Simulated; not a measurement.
**Run report: GdBi₂BrO₄, geometry relaxation (part 1 of 3)**

System: GdBi₂BrO₄ (16 atoms in the cell).
Method: DFT PBE+U, scalar-relativistic, plane waves, PAW, Ueff = 3 eV on Gd f, spin-polarised.

The structure derives from an entry of the Crystallography Open Database. It belongs to a series of runs on one base structure; here: the perfect supercell shaken and relaxed. Figures and captions count atoms from 1; the log counts them from 0 in places.

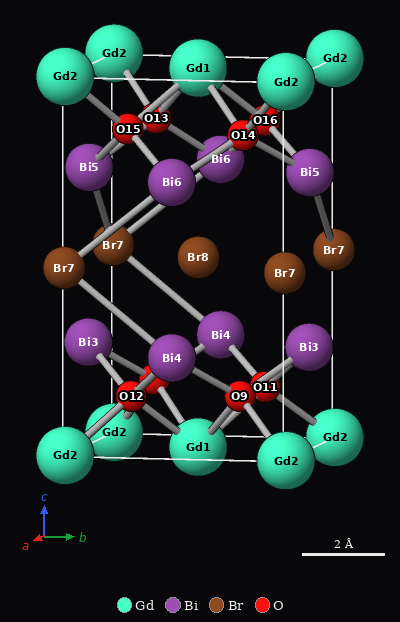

The structure as given in the input (ball-and-stick view of the cell of the calculation, seen slightly off an axis; atoms are numbered from 1 in the order of the input). An atom can appear more than once, as a periodic image.

### Input file
```yaml
crystal:
  lattice:
    - [3.941163666, 3.941163666, 0.0]
    - [3.941163666, -3.941163666, 0.0]
    - [0.0, 0.0, -9.3958780446]
  atoms:
    - { symbol: Gd, position: [0.5009319809, 0.5030129961, 1.0013410377], spin: 7.56 }
    - { symbol: Gd, position: [0.0032082653, 0.0120980074, 1.0031910259], spin: 7.56 }
    - { symbol: Bi, position: [0.5023651389, 0.0064362939, 0.2715801917] }
    - { symbol: Bi, position: [-0.0031816459, 0.4937630288, 0.2667639707] }
    - { symbol: Bi, position: [0.4830452924, 0.0055440923, 0.731602925] }
    - { symbol: Bi, position: [-0.0027539211, 0.4930020148, 0.7296784] }
    - { symbol: Br, position: [0.0016364587, 1.0072129328, 0.4983403044] }
    - { symbol: Br, position: [0.5026415463, 0.5050450951, 0.5021355523] }
    - { symbol: O, position: [0.7454399989, 0.747504323, 0.1538867055] }
    - { symbol: O, position: [0.2447404366, 0.2483744607, 0.1615558735] }
    - { symbol: O, position: [0.2573294198, 0.7521669111, 0.1491077686] }
    - { symbol: O, position: [0.7466116755, 0.2546567166, 0.1474536938] }
    - { symbol: O, position: [0.248838372, 0.2551239376, 0.851060762] }
    - { symbol: O, position: [0.749975796, 0.761125651, 0.8428039437] }
    - { symbol: O, position: [0.7632833855, 0.2428825386, 0.8535410362] }
    - { symbol: O, position: [0.2439281962, 0.7482739852, 0.8506695432] }
basis:
  ecutwfc: 420
  xc_grid: 2
kpoints:
  mp_grid: { grid: [3, 3, 2], shift: [0.0, 0.0, 0.5] }
hamiltonian:
  xc: pbe
  hubbard: { sites: [{ species: Gd, l: f, u_eff: 3.0 }] }
scf:
  occupations: { method: gaussian, width: 0.02 }
  lower_state_search: "off"
output:
  forces: true
  stress: false
  eigenvalues: true
  populations: true
  hubbard: { sites: [{ species: Gd, l: f }] }
magnetization:
  spin_polarized: true
relax:
  adjacent_minimum: "off"
  f_tol: 0.03
  max_steps: 25
```

Machine: 8 threads of Arm Neoverse V2, 24 GiB of memory available, shared host.

Launched with:
```bash
dft run input.yaml --threads 8 --pin off --max-ram 14336MiB --backend cpu --events-out ev --progress --plain --runs-dir out
```

### What the program printed
```
Gd: projections on atomic orbitals take those of the free atom [Kr 4d10] 4f7 5s2 5p6 5d1 6s2, of charge +0.00 (hamiltonian.pseudopotentials.projection_atoms); the dataset's partial waves leave at most 2.5e-4 of an orbital's norm unspanned inside its sphere
Bi: projections on atomic orbitals take those of the free atom [Xe 4f14] 5d10 6s2 6p3, of charge +0.00 (hamiltonian.pseudopotentials.projection_atoms); the dataset's partial waves leave at most 4.7e-5 of an orbital's norm unspanned inside its sphere
Br: projections on atomic orbitals take those of the free atom [Ar 3d10] 4s2 4p5, of charge +0.00 (hamiltonian.pseudopotentials.projection_atoms); the dataset's partial waves leave at most 2.8e-6 of an orbital's norm unspanned inside its sphere
O: projections on atomic orbitals take those of the free atom [He] 2s2 2p4, of charge +0.00 (hamiltonian.pseudopotentials.projection_atoms); the dataset's partial waves leave at most 1.9e-8 of an orbital's norm unspanned inside its sphere
Engine: dft, aarch64-unknown-linux-gnu
Pseudopotentials: kind: paw
Pseudopotential: Gd, paw, valence charge 18, recommended cutoff 420 eV (normal), Gd.paw
Pseudopotential: Bi, paw, valence charge 15, recommended cutoff 420 eV (normal), Bi.paw
Pseudopotential: Br, paw, valence charge 7, recommended cutoff 420 eV (normal), Br.paw
Pseudopotential: O, paw, valence charge 6, recommended cutoff 420 eV (normal), O.paw
Functional definition: PBE
  parameter kappa = 0.804
  parameter beta = 0.06672455060314922
  exchange = pbe_x(kappa = kappa, mu = beta*pi^2/3)
  correlation = pbe_c(beta = beta)
Crystal: 16 atoms, lattice volume = 291.888 Å³
Basis set: ecut = 420 eV, 5739 PW (Γ), exchange–correlation on 80×80×128 points (8 copies of the dense FFT grid, shifted against one another)
Bands: 104, of which v1, the nominal top of the filled ones, is band 79 counted from 1 (78 counted from 0)
Symmetry: 1 space group operations
Space group: P1 (ITA 1), of the structure as read, at distance tolerance 6.6e-5 Å
Magnetic group: BNS 1.1 (UNI 1), of the structure as read, at distance tolerance 6.6e-5 Å
k-points: 9 of 18 (time reversal used)
Non-local potential: Gd, projectors of the file, l = 0: 3, l = 1: 2, l = 2: 2, l = 3: 3
Non-local potential: Bi, projectors of the file, l = 0: 2, l = 1: 2, l = 2: 2, l = 3: 2
Non-local potential: Br, projectors of the file, l = 0: 2, l = 1: 2, l = 2: 2
Non-local potential: O, projectors of the file, l = 0: 2, l = 1: 2, l = 2: 1
PAW form: soft (Blöchl's): semilocal exchange-correlation on the pseudo side does not see the compensation charge
PAW one-centre angular grid: Gd, 590 points (default); XC on 64 Gauss nodes
PAW one-centre angular grid: Bi, 590 points (default); XC on 64 Gauss nodes
PAW one-centre angular grid: Br, 110 points (default); XC on 64 Gauss nodes
PAW one-centre angular grid: O, 110 points (default); XC on 64 Gauss nodes
Initial density: superposition of atomic densities (chi_scale 0.1, normalization cell, long waves kept (reshape's long-wave potential 0.18 eV rms))
Starting moments: Σ|m| = 15.12 μB on 2 of 16 sites
Initial wavefunctions: pseudopotential atomic-orbital guess
Functional: x = pbe(κ = 0.804, μ = 0.2195149727645171), c = pbe(β = 0.06672455060314922)
SCF iter   1: F=—  HF=-78370.166521 eV  |F-HF|=—  |Δ(HF+E_count)|=         —  Δρ=2.78e-1 (↑1.25e-1 ↓2.78e-1)  dr2=7.85e2  dr2_m=2.29e1  M=5.185 μB ∫|m|=5.584 μB  β_m=0.30  ethr=3.10e-3  ⟨swp⟩=5.9  Hψ=6974  notcnv=0  defer=3
preconditioner: auto → Kerker (q_TF=auto, 2.463 Å⁻¹)  [metal: Δε(μ)=0.001 eV  Ē_g=14.929 eV  σ=0.020 eV  W_gap=0.03  n_scr=66 (ndim 8)  ℏωp=27.0 eV  f_vac=0.000  D(μ)=39.60/eV (n_scr^D=618)]
spin=Collinear: Kerker preconditioning applied to the charge; magnetization (m = ρ↑ − ρ↓) channel mixes plain (no charge-response kernel on spin).
SCF iter   2: F=—  HF=-78474.051958 eV  |F-HF|=—  |Δ(HF+E_count)|=    1.04e2  Δρ=4.28e-1 (↑4.28e-1 ↓2.01e-1)  dr2=1.38e3  dr2_m=4.03e1  M=0.889 μB ∫|m|=1.307 μB  β_m=0.30  ethr=3.10e-3  ⟨swp⟩=7.9  Hψ=5588  notcnv=0  defer=254
SCF iter   3: F=—  HF=-78362.702924 eV  |F-HF|=—  |Δ(HF+E_count)|=    1.11e2  Δρ=1.90e-1 (↑1.46e-1 ↓1.90e-1)  dr2=1.19e1  dr2_m=7.40e1  M=14.000 μB ∫|m|=14.192 μB  β_m=1.00  ethr=3.10e-3  ⟨swp⟩=4.9  Hψ=4940  notcnv=0  defer=261
SCF iter   4: F=—  HF=-78346.852859 eV  |F-HF|=—  |Δ(HF+E_count)|=    1.59e1  Δρ=3.05e-2 (↑1.66e-2 ↓3.05e-2)  dr2=6.17e0  dr2_m=4.54e-1  M=14.000 μB ∫|m|=14.129 μB  β_m=1.00  ethr=3.10e-3  ⟨swp⟩=4.4  Hψ=5033  notcnv=0  defer=256
SCF iter   5: F=—  HF=-78357.226042 eV  |F-HF|=—  |Δ(HF+E_count)|=    1.04e1  Δρ=2.42e-2 (↑1.18e-2 ↓2.42e-2)  dr2=5.46e0  dr2_m=1.36e-1  M=14.000 μB ∫|m|=14.000 μB  β_m=0.30  ethr=3.10e-3  ⟨swp⟩=4.3  Hψ=4331  notcnv=0  defer=244
Mixer restart at iter 5: flushing history
spin-set hold released at iteration 5 (site moments contracting): the magnetisation degrees of freedom join the quasi-Newton model from the next iteration; the mixer history was flushed
SCF iter   6: F=—  HF=-78362.059693 eV  |F-HF|=—  |Δ(HF+E_count)|=    4.83e0  Δρ=6.32e-3 (↑4.67e-3 ↓6.32e-3)  dr2=8.12e-1  dr2_m=1.71e-2  M=14.000 μB ∫|m|=14.041 μB  β_m=0.56  ethr=3.10e-3  ⟨swp⟩=4.2  Hψ=4245  notcnv=0  defer=222
SCF iter   7: F=—  HF=-78368.584715 eV  |F-HF|=—  |Δ(HF+E_count)|=    6.53e0  Δρ=2.23e-2 (↑1.12e-2 ↓2.23e-2)  dr2=3.26e0  dr2_m=1.06e-1  M=14.000 μB ∫|m|=14.001 μB  β_m=0.50  ethr=5.14e-4  ⟨swp⟩=4.3  Hψ=4565  notcnv=0  defer=223
SCF iter   8: F=—  HF=-78367.475163 eV  |F-HF|=—  |Δ(HF+E_count)|=    1.11e0  Δρ=5.37e-3 (↑1.64e-3 ↓5.37e-3)  dr2=2.08e-1  dr2_m=1.83e-2  M=14.000 μB ∫|m|=14.081 μB  β_m=0.54  ethr=5.14e-4  ⟨swp⟩=4.6  Hψ=4705  notcnv=0  defer=205
SCF iter   9: F=—  HF=-78367.437219 eV  |F-HF|=—  |Δ(HF+E_count)|=   3.79e-2  Δρ=3.16e-3 (↑1.43e-3 ↓3.16e-3)  dr2=1.15e-1  dr2_m=8.64e-3  M=14.000 μB ∫|m|=14.088 μB  β_m=0.77  ethr=1.32e-4  ⟨swp⟩=3.5  Hψ=2885  notcnv=0  defer=205
SCF iter  10: F=—  HF=-78367.431175 eV  |F-HF|=—  |Δ(HF+E_count)|=   6.04e-3  Δρ=1.34e-3 (↑8.48e-4 ↓1.34e-3)  dr2=5.41e-2  dr2_m=6.95e-4  M=14.000 μB ∫|m|=14.086 μB  β_m=0.74  ethr=7.29e-5  ⟨swp⟩=3.6  Hψ=3071  notcnv=0  defer=208
SCF iter  11: F=—  HF=-78367.422795 eV  |F-HF|=—  |Δ(HF+E_count)|=   8.38e-3  Δρ=5.16e-4 (↑5.16e-4 ↓3.37e-4)  dr2=1.01e-2  dr2_m=2.28e-4  M=14.000 μB ∫|m|=14.087 μB  β_m=0.77  ethr=3.43e-5  ⟨swp⟩=4.7  Hψ=3036  notcnv=0  defer=208
SCF iter  12: F=—  HF=-78367.421584 eV  |F-HF|=—  |Δ(HF+E_count)|=   1.21e-3  Δρ=3.24e-4 (↑2.16e-4 ↓3.24e-4)  dr2=2.61e-3  dr2_m=7.41e-5  M=14.000 μB ∫|m|=14.088 μB  β_m=0.88  ethr=6.41e-6  ⟨swp⟩=2.8  Hψ=3469  notcnv=0  defer=208
SCF iter  13: F=—  HF=-78367.421315 eV  |F-HF|=—  |Δ(HF+E_count)|=   2.69e-4  Δρ=2.64e-4 (↑2.30e-4 ↓2.64e-4)  dr2=1.41e-3  dr2_m=3.58e-6  M=14.000 μB ∫|m|=14.088 μB  β_m=0.80  ethr=1.65e-6  ⟨swp⟩=2.4  Hψ=3055  notcnv=0  defer=208
SCF iter  14: F=—  HF=-78367.421102 eV  |F-HF|=—  |Δ(HF+E_count)|=   2.13e-4  Δρ=8.26e-5 (↑8.26e-5 ↓7.25e-5)  dr2=2.84e-4  dr2_m=1.09e-6  M=14.000 μB ∫|m|=14.088 μB  β_m=0.90  ethr=8.94e-7  ⟨swp⟩=2.5  Hψ=2606  notcnv=0  defer=208
SCF iter  15: F=—  HF=-78367.421078 eV  |F-HF|=—  |Δ(HF+E_count)|=   2.40e-5  Δρ=4.80e-5 (↑4.49e-5 ↓4.80e-5)  dr2=4.06e-5  dr2_m=2.91e-7  M=14.000 μB ∫|m|=14.088 μB  β_m=0.95  ethr=1.80e-7  ⟨swp⟩=2.2  Hψ=3325  notcnv=0  defer=208
SCF iter  16: F=—  HF=-78367.421087 eV  |F-HF|=—  |Δ(HF+E_count)|=   9.32e-6  Δρ=5.99e-5 (↑5.99e-5 ↓5.93e-5)  dr2=3.71e-5  dr2_m=7.82e-9  M=14.000 μB ∫|m|=14.088 μB  β_m=0.76  ethr=1.42e-8  ⟨swp⟩=14.9  Hψ=10389  notcnv=0
SCF iter  17: F=-78367.421081 eV  HF=-78367.421082 eV  |F-HF|=9.16e-7  |Δ(HF+E_count)|=   4.88e-6  Δρ=1.44e-5 (↑1.44e-5 ↓1.30e-5)  dr2=3.68e-6  dr2_m=8.87e-9  M=14.000 μB ∫|m|=14.088 μB  ethr=1.42e-8  ⟨swp⟩=4.9  Hψ=6617  notcnv=0
SCF 1 converged in 17 iterations: F = -78367.421081 eV  dr2 = 3.68e-6
  greatest PAW one-centre occupation: 0.999 electrons in one spin orbital (limit 2), on the Gd atom at site 1 (counted from 0), in its partial waves of l = 0
relax step   1: F+E_penalty+E_count = -78367.42108145 eV  Δ(F+E_penalty+E_count) = +0.000e0 eV  max|allowed force component| = 9.064e-1 eV/Å  Δτ_max = 0.0000 Å  (17 SCF iters, dr2 threshold 2.25e-5 eV, accepted)
Initial density: handed on by an earlier stage of this run
Starting moments: Σ|m| = 15.12 μB on 2 of 16 sites; this step starts from the density that it was given
Initial wavefunctions: those handed on with the density
iter 1 solved again at ethr=2.15e-4 eV; its pass at ethr=3.10e-3 eV (dr2=3.40e-1 eV) is discarded
SCF iter   1: F=—  HF=-78366.048310 eV  |F-HF|=—  |Δ(HF+E_count)|=         —  Δρ=4.12e-2 (↑3.54e-2 ↓4.12e-2)  dr2=3.42e-1  dr2_m=3.77e0  M=14.000 μB ∫|m|=14.092 μB  β_m=0.30  ethr=2.15e-4  ⟨swp⟩=1.5  Hψ=8010  notcnv=0  defer=206
preconditioner: auto → Resta (q_TF=auto, 2.463 Å⁻¹)  ε∞=3.8  [insulator: Δε(μ)=1.330 eV  Ē_g=16.052 eV  σ=0.020 eV  W_gap=1.00  n_scr=66 (ndim 8)  ℏωp=27.0 eV  f_vac=0.019  D(μ)=0.00/eV (n_scr^D=0)  ε∞_Penn≈3.8]
spin=Collinear: Resta preconditioning applied to the charge; magnetization (m = ρ↑ − ρ↓) channel mixes plain (no charge-response kernel on spin).
SCF iter   2: F=—  HF=-78366.684560 eV  |F-HF|=—  |Δ(HF+E_count)|=   6.36e-1  Δρ=2.97e-2 (↑2.55e-2 ↓2.97e-2)  dr2=1.36e-1  dr2_m=1.97e0  M=14.000 μB ∫|m|=14.090 μB  β_m=0.65  ethr=2.15e-4  ⟨swp⟩=2.5  Hψ=3337  notcnv=0  defer=206
SCF iter   3: F=—  HF=-78367.458415 eV  |F-HF|=—  |Δ(HF+E_count)|=   7.74e-1  Δρ=4.45e-3 (↑4.45e-3 ↓4.35e-3)  dr2=1.96e-1  dr2_m=3.67e-3  M=14.000 μB ∫|m|=14.087 μB  β_m=0.53  ethr=8.58e-5  ⟨swp⟩=3.2  Hψ=3885  notcnv=0  defer=209
SCF iter   4: F=—  HF=-78367.422634 eV  |F-HF|=—  |Δ(HF+E_count)|=   3.58e-2  Δρ=5.39e-4 (↑4.21e-4 ↓5.39e-4)  dr2=2.12e-3  dr2_m=2.09e-4  M=14.000 μB ∫|m|=14.087 μB  β_m=0.69  ethr=8.58e-5  ⟨swp⟩=2.7  Hψ=3117  notcnv=0  defer=209
SCF iter   5: F=—  HF=-78367.422480 eV  |F-HF|=—  |Δ(HF+E_count)|=   1.54e-4  Δρ=2.16e-4 (↑2.16e-4 ↓2.15e-4)  dr2=4.73e-4  dr2_m=1.42e-5  M=14.000 μB ∫|m|=14.086 μB  β_m=0.72  ethr=1.34e-6  ⟨swp⟩=2.6  Hψ=3351  notcnv=0  defer=208
SCF iter   6: F=—  HF=-78367.422532 eV  |F-HF|=—  |Δ(HF+E_count)|=   5.24e-5  Δρ=1.48e-4 (↑1.48e-4 ↓1.41e-4)  dr2=2.24e-4  dr2_m=1.96e-6  M=14.000 μB ∫|m|=14.087 μB  β_m=0.62  ethr=2.99e-7  ⟨swp⟩=2.7  Hψ=3290  notcnv=0  defer=208
SCF iter   7: F=-78367.422519 eV  HF=-78367.422510 eV  |F-HF|=8.90e-6  |Δ(HF+E_count)|=   2.20e-5  Δρ=3.49e-5 (↑3.49e-5 ↓3.41e-5)  dr2=1.61e-5  dr2_m=3.23e-7  M=14.000 μB ∫|m|=14.087 μB  ethr=3.25e-8  ⟨swp⟩=13.2  Hψ=9665  notcnv=0
SCF 2 converged in 7 iterations: F = -78367.422519 eV  dr2 = 1.61e-5
  greatest PAW one-centre occupation: 0.999 electrons in one spin orbital (limit 2), on the Gd atom at site 0 (counted from 0), in its partial waves of l = 0
relax step   2: F+E_penalty+E_count = -78367.42251935 eV  Δ(F+E_penalty+E_count) = -1.438e-3 eV  max|allowed force component| = 9.573e-1 eV/Å  Δτ_max = 0.1625 Å  (7 SCF iters, dr2 threshold 5.13e-5 eV, accepted)
```

Timing: the PBE+U relaxation behind this (16 atoms in its input) needed 58 s (wall time) on 8 threads of Arm Neoverse V2. The machine was shared with other jobs. The program was a development build.
